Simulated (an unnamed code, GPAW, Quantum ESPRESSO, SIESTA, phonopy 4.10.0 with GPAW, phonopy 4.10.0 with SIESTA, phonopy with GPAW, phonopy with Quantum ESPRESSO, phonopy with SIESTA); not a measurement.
# Sn (Fd-3m): phonons from several programs, part 2 of 3

Wanted: supercells of Sn (Fd-3m) of one size, with several sources of forces.

Quantum ESPRESSO 7.5; DFT LDA, plane waves, GBRV ultrasoft pseudopotentials (first level; the others are named where they enter).

So far, highest frequency (cm⁻¹): step 5 (from forces to phonons, Quantum ESPRESSO LDA (own cell)) 193.

The database entry behind the starting cell differs from later determinations by our own check (about 0.3 % short, nanocrystals), so it need not match the best structure at ambient conditions.

## (8) Force constants by phonopy, GPAW LDA (own cell)

Level of this step: DFT LDA, scalar-relativistic, plane waves, GPAW PAW setups (phonopy 4.10.0 with GPAW).

phonons.py reads:

```python
import numpy as np
import phonopy

ph = phonopy.load('phonopy_disp.yaml', produce_fc=False, is_nac=False)
f = np.load('forces.npy')
ph.forces = f - f.mean(axis=1, keepdims=True)
ph.produce_force_constants()
ph.symmetrize_force_constants()
ph.run_mesh([2, 2, 2], is_gamma_center=True)
for q, w, x in zip(ph.mesh.qpoints, ph.mesh.weights, ph.mesh.frequencies):
    print('q', np.round(q, 4), 'weight', w, 'THz', np.round(x, 3))
ph.run_mesh([15, 15, 15], is_gamma_center=True)
ph.run_thermal_properties(temperatures=[100, 300], cutoff_frequency=0.05)
for t, F, S, C in zip(*ph.thermal_properties.thermal_properties):
    print(f'T {t:.0f} K  F {F:.3f} kJ/mol  S {S:.3f} J/K/mol  Cv {C:.3f} J/K/mol')
```

Command:

```sh
python phonons.py
```

The program printed:

```text
q [0. 0. 0.] weight 1 THz [-0.     0.     0.     5.556  5.556  5.556]
q [-0.5  0.   0. ] weight 4 THz [0.967 0.967 3.939 4.756 5.583 5.583]
q [-0.5 -0.5  0. ] weight 3 THz [1.125 1.125 4.532 4.532 5.427 5.427]
T 100 K  F 2.522 kJ/mol  S 39.391 J/K/mol  Cv 37.596 J/K/mol
T 300 K  F -10.916 kJ/mol  S 88.040 J/K/mol  Cv 48.144 J/K/mol
```

Numbers from this step:

| Item | Value |
| --- | --- |
| mean frequency | 121.6 cm⁻¹ |
| Debye temperature (second moment) | 254 K |
| highest optical zone-centre mode (no LO-TO term) | 185.3 cm⁻¹ |
| lowest optical zone-centre mode | 185.3 cm⁻¹ |
| lowest mode on the q mesh (acoustic ones at the zone centre apart) | 32.24 cm⁻¹ |
| zero-point energy per atom | 22.62 meV |
| heat capacity at 300 K | 24.08 J/(mol atoms K) |
| vibrational entropy at 300 K | 44.04 J/(mol atoms K) |

No LO-TO term; unit eigenvectors of the mass-weighted matrix. Modes at Γ:

```
mode  frequency (cm⁻¹)  symmetry
   1               0.0       T1u
   2               0.0       T1u
   3               0.0       T1u
   4             185.3       T2g
   5             185.3       T2g
   6             185.3       T2g
```

Frequencies (cm⁻¹) at each irreducible wavevector; negative means imaginary. Frequencies by wavevector:

```
q (fractions)  star  mode 1  mode 2  mode 3  mode 4  mode 5  mode 6
        0 0 0     1       0       0       0   185.3   185.3   185.3
     -0.5 0 0     4   32.24   32.24   131.4   158.7   186.2   186.2
  -0.5 -0.5 0     3   37.53   37.53   151.2   151.2     181     181
```

Phonopy, no LO-TO term. Phonon branches along the path, in cm⁻¹:

```
    point  branch 1  branch 2  branch 3  branch 4  branch 5  branch 6
        Γ         0         0         0       185       185       185
        X        38        38       151       151       181       181
        U        37        68       138       149       183       184
jump to K        37        68       138       149       183       184
        Γ         0         0         0       185       185       185
        L        32        32       131       159       186       186
        W        59        59       142       142       184       184
        X        38        38       151       151       181       181
```

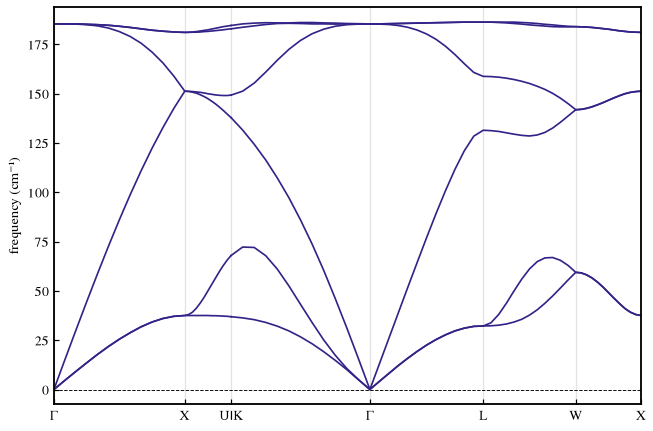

Phonon branches along the path.

Harmonic thermodynamic functions per atom, summed by phonopy over a mesh off the zone centre; melting is ignored. Thermodynamic functions:

```
T (K)  F_vib (meV/atom)  S (J/mol-atom/K)  C_V (J/mol-atom/K)
    0             22.62                 0                   0
   50             20.64             9.245               11.22
  100             13.06             19.71                18.8
  200            -15.64             34.46               23.07
  300            -56.62             44.04               24.08
  400              -106             51.02               24.45
  500            -161.9              56.5               24.62
  600            -222.8                61               24.72
  700            -288.1             64.81               24.78
  800              -357             68.13               24.82
  900            -429.2             71.05               24.84
 1000            -504.2             73.67               24.86
```

The highest mode goes from 193 cm⁻¹ in the first level to 186 cm⁻¹, in a cell 2.0 % larger, which alone would push it that way.

## (9) Side by side: Quantum ESPRESSO LDA GBRV ultrasoft 40 (own cell) and GPAW LDA 600 (own cell)

Modes are matched by rank at each shared wavevector, so modes of unlike symmetry can be paired where their order differs.

Numbers from this step:

| Quantity | Value |
| --- | --- |
| root-mean-square difference | 5.68 cm⁻¹ |
| largest difference | 7.44 cm⁻¹ |
| root-mean-square difference on the path | 5.2 cm⁻¹ |
| largest difference on the path | 7.6 cm⁻¹ |

The 12 of 15 modes that differ most. Frequencies side by side:

```
q (reciprocal lattice)  mode  Quantum ESPRESSO LDA GBRV ultrasoft 40 (own cell) (cm⁻¹)  GPAW LDA 600 (own cell) (cm⁻¹)
                 0 0 0     4                                                     191.7                           185.3
                 0 0 0     5                                                     191.7                           185.3
                 0 0 0     6                                                     191.7                           185.3
              -0.5 0 0     4                                                     165.8                           158.7
              -0.5 0 0     5                                                       193                           186.2
              -0.5 0 0     6                                                       193                           186.2
           -0.5 -0.5 0     1                                                     32.85                           37.53
           -0.5 -0.5 0     2                                                     32.85                           37.53
           -0.5 -0.5 0     3                                                       156                           151.2
           -0.5 -0.5 0     4                                                       156                           151.2
           -0.5 -0.5 0     5                                                     188.5                             181
           -0.5 -0.5 0     6                                                     188.5                             181
```

Lines: Quantum ESPRESSO LDA GBRV ultrasoft 40 (own cell). The phonon branches at the labelled points (cm⁻¹):

```
point  branch 1  branch 2  branch 3  branch 4  branch 5  branch 6
    Γ         0         0         0       192       192       192
    X        33        33       156       156       188       188
    U        33        66       142       154       190       192
    K        33        66       142       154       190       192
    Γ         0         0         0       192       192       192
    L        30        30       133       166       193       193
    W        57        57       146       146       191       191
    X        33        33       156       156       188       188
```

The same for GPAW LDA 600 (own cell):

(Unchanged from step 8.)

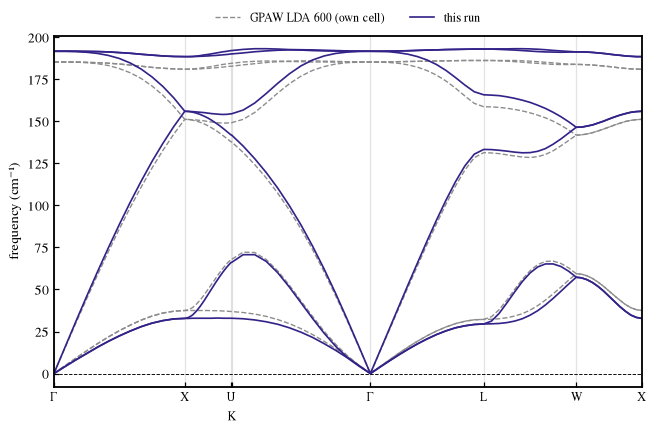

Phonon branches along the path; dashed: GPAW LDA 600 (own cell).

Differences on the mesh leave out the acoustic modes at Γ and count each listed wavevector once.

The largest difference on the solved modes is 7.4 cm⁻¹, 3.9 % of the first level's highest frequency, between 188 and 181 cm⁻¹ as paired by rank.

## (10) The level's own cell, SIESTA LDA DZP

A level has its own equilibrium cell, which is sought here; levels that aren't relaxed below take the first one's cell. Strictly confined atomic orbitals (DZP) keep the basis small; forces then carry an error of the basis and a ripple from the real-space grid.

This step: DFT LDA, numerical atomic orbitals (DZP), PseudoDojo norm-conserving pseudopotentials converted to PSML (SIESTA 5.4.2).

relax.py reads:

```python
import os
import numpy as np
from ase.io import read, write
from ase.units import Rydberg
from ase.calculators.siesta import Siesta
from ase.calculators.siesta.parameters import Species
from ase.constraints import FixSymmetry
from ase.optimize import BFGS
from ase.filters import FrechetCellFilter

def calculator(label):
    return Siesta(label='siesta', directory=label, command='mpirun -n 4 siesta < PREFIX.fdf > PREFIX.out', xc='PW92', basis_set='DZP',
                  energy_shift=0.005 * Rydberg, mesh_cutoff=800 * Rydberg, spin='non-polarized', pseudo_path=os.path.abspath('pseudo'), symlink_pseudos=True,
                  species=[Species(symbol=e, basis_set='DZP', pseudopotential=e + '.psml') for e in ['Sn']],
                  fdf_arguments={'kgrid.MonkhorstPack': ['12 0 0 0.0', '0 12 0 0.0', '0 0 12 0.0'], 'SCF.DM.Tolerance': 1e-6, 'MaxSCFIterations': 200, 'SCF.MustConverge': True,
                                 'ElectronicTemperature': '0.1 eV', 'SCF.Mixer.Weight': 0.2, 'SCF.Mixer.History': 8, 'Diag.ParallelOverK': True,
                                 'Grid.CellSampling': ['0.5 0.5 0.0', '0.5 0.0 0.5', '0.0 0.5 0.5']})

atoms = read('POSCAR')
atoms.set_constraint(FixSymmetry(atoms, symprec=1e-3))
atoms.calc = calculator('relax')
opt = BFGS(FrechetCellFilter(atoms), trajectory='relax.traj')
if not opt.run(fmax=0.002, steps=80):
    raise RuntimeError('relaxation not converged')
print('cell', atoms.cell.cellpar().round(4), 'volume per atom', round(atoms.get_volume() / len(atoms), 4))
```

POSCAR reads:

```
Sn
 1.0000000000000000
     0.0000000000000000    3.2087302999999996    3.2087303000000005
     3.2087302999999996    0.0000000000000000    3.2087303000000000
     3.2087302999999996    3.2087302999999991    0.0000000000000000
 Sn 
   2
Direct
  0.0000000000000000  0.0000000000000000  0.0000000000000000
  0.2500000000000000  0.2500000000000000  0.2500000000000000
```

Command:

```sh
python relax.py
```

The program printed:

```text
[clock times left out]
Step          Energy          fmax
BFGS:    0    -4275.334113        0.318425
BFGS:    1    -4275.337969        0.247930
BFGS:    2    -4275.344043        0.009250
BFGS:    3    -4275.344052        0.000354
cell [ 4.5861  4.5861  4.5861 60.     60.     60.    ] volume per atom 34.1027
```

Relaxation path:

```
step  energy less that of the first step (eV)  largest force (eV/Å)  volume (Å³)
   1                                   0.0000                0.0001        66.07
   2                                  -0.0039                0.0002        66.53
   3                                  -0.0099                0.0002        68.14
   4                                  -0.0099                0.0002        68.21
```

```
conventional cell, symmetrised  before  after  change
                         a (Å)   6.417  6.486  +1.1 %
                         b (Å)   6.417  6.486  +1.1 %
                         c (Å)   6.417  6.486  +1.1 %
              volume (Å³/atom)   33.04  34.10  +3.2 %
```

The relaxed structure:

```cif
data_structure
_symmetry_space_group_name_H-M 'P 1'
_symmetry_Int_Tables_number 1
_cell_length_a 4.5861
_cell_length_b 4.5861
_cell_length_c 4.5861
_cell_angle_alpha 60.000
_cell_angle_beta 60.000
_cell_angle_gamma 60.000
_cell_volume 68.21
loop_
_atom_site_label
_atom_site_type_symbol
_atom_site_fract_x
_atom_site_fract_y
_atom_site_fract_z
_atom_site_occupancy
Sn1 Sn 0.00000 0.00000 0.00000 1
Sn2 Sn 0.25000 0.25000 0.25000 1
```

Worked out from the results:

```yaml
volume_per_atom: 34.10 Å³
```

Its volume is 3.2 % above that of the first level.

## (11) Displaced cells, SIESTA LDA DZP (own cell)

forces.py reads:

```python
import os
import numpy as np
from ase.io import read, write
from ase.units import Rydberg
from ase.calculators.siesta import Siesta
from ase.calculators.siesta.parameters import Species
from glob import glob

def calculator(label):
    return Siesta(label='siesta', directory=label, command='mpirun -n 4 siesta < PREFIX.fdf > PREFIX.out', xc='PW92', basis_set='DZP',
                  energy_shift=0.005 * Rydberg, mesh_cutoff=800 * Rydberg, spin='non-polarized', pseudo_path=os.path.abspath('pseudo'), symlink_pseudos=True,
                  species=[Species(symbol=e, basis_set='DZP', pseudopotential=e + '.psml') for e in ['Sn']],
                  fdf_arguments={'kgrid.MonkhorstPack': ['5 0 0 0.0', '0 5 0 0.0', '0 0 5 0.0'], 'SCF.DM.Tolerance': 1e-6, 'MaxSCFIterations': 200, 'SCF.MustConverge': True,
                                 'ElectronicTemperature': '0.1 eV', 'SCF.Mixer.Weight': 0.2, 'SCF.Mixer.History': 8, 'Diag.ParallelOverK': True,
                                 'Grid.CellSampling': ['0.5 0.5 0.0', '0.5 0.0 0.5', '0.0 0.5 0.5']})

forces = []
for name in sorted(glob('POSCAR-*')):
    atoms = read(name, format='vasp')
    atoms.calc = calculator(name.replace('POSCAR', 'disp'))
    forces.append(atoms.get_forces())
    print(name, 'energy', round(atoms.get_potential_energy(), 6), 'eV  largest force', round(float(abs(forces[-1]).max()), 5), 'eV/A', flush=True)
np.save('forces.npy', np.array(forces))
```

POSCAR reads:

```
Sn
 1.0000000000000000
     0.0000000000000000    3.2428711000000008    3.2428711000000021
     3.2428711000000008    0.0000000000000000    3.2428711000000012
     3.2428711000000008    3.2428711000000008    0.0000000000000000
 Sn 
   2
Direct
  0.0000000000000000  0.0000000000000000  0.0000000000000000
  0.2500000000000000  0.2500000000000000  0.2500000000000000
```

displace.py reads:

```python
import phonopy
from phonopy.interface.calculator import read_crystal_structure, write_supercells_with_displacements

cell, info = read_crystal_structure('POSCAR', interface_mode='vasp')
ph = phonopy.Phonopy(cell, supercell_matrix=[2, 2, 2], primitive_matrix='P')
ph.generate_displacements(distance=0.02)
write_supercells_with_displacements('vasp', ph.supercell, ph.supercells_with_displacements)
ph.save('phonopy_disp.yaml')
print(len(ph.supercells_with_displacements), 'displaced supercells of', len(ph.supercell), 'atoms')
```

Command:

```sh
python displace.py
python forces.py
```

The program printed:

```text
POSCAR-001 energy -34202.686895 eV  largest force 0.11897 eV/A
```

Worked out from the results:

- net force left over, by displaced cell: 2.40e-4 eV/Å

The largest force component is 0.12 eV/Å.

## (12) From forces to phonons, SIESTA LDA DZP (own cell)

phonons.py is that of step 8.

Command:

```sh
python phonons.py
```

The program printed:

```text
q [0. 0. 0.] weight 1 THz [-0.   -0.   -0.    5.61  5.61  5.61]
q [-0.5  0.   0. ] weight 4 THz [0.984 0.984 3.963 4.809 5.688 5.688]
q [-0.5 -0.5  0. ] weight 3 THz [1.051 1.051 4.564 4.564 5.528 5.528]
T 100 K  F 2.562 kJ/mol  S 39.346 J/K/mol  Cv 37.370 J/K/mol
T 300 K  F -10.848 kJ/mol  S 87.860 J/K/mol  Cv 48.099 J/K/mol
```

Numbers from this step:

- mean frequency: 122.9 cm⁻¹
- Debye temperature (second moment): 258 K
- logarithmic mean frequency: 99.2 cm⁻¹
- highest optical zone-centre mode (no LO-TO term): 187.1 cm⁻¹
- lowest optical zone-centre mode: 187.1 cm⁻¹
- lowest mode on the q mesh (acoustic ones at the zone centre apart): 32.81 cm⁻¹
- zero-point energy per atom: 22.85 meV
- heat capacity at 300 K: 24.05 J/(mol atoms K)
- vibrational entropy at 300 K: 43.95 J/(mol atoms K)

No LO-TO term; unit eigenvectors of the mass-weighted matrix. Modes at Γ:

```
mode  frequency (cm⁻¹)  symmetry
   1               0.0       T1u
   2               0.0       T1u
   3               0.0       T1u
   4             187.1       T2g
   5             187.1       T2g
   6             187.1       T2g
```

(Part 2 of 3 ends here.)

[Host names and launcher messages were left out of these logs when they were recorded.]

[Logs are printed without paths, hosts, clocks, repeated set-up lines and the standing remarks that a program may print on its own settings, such as how far it seeks lower states.]

[Hosts, paths, dates, database ids (printed as entryN), source tags and the programs' standing remarks are cut or masked in the printed files.]
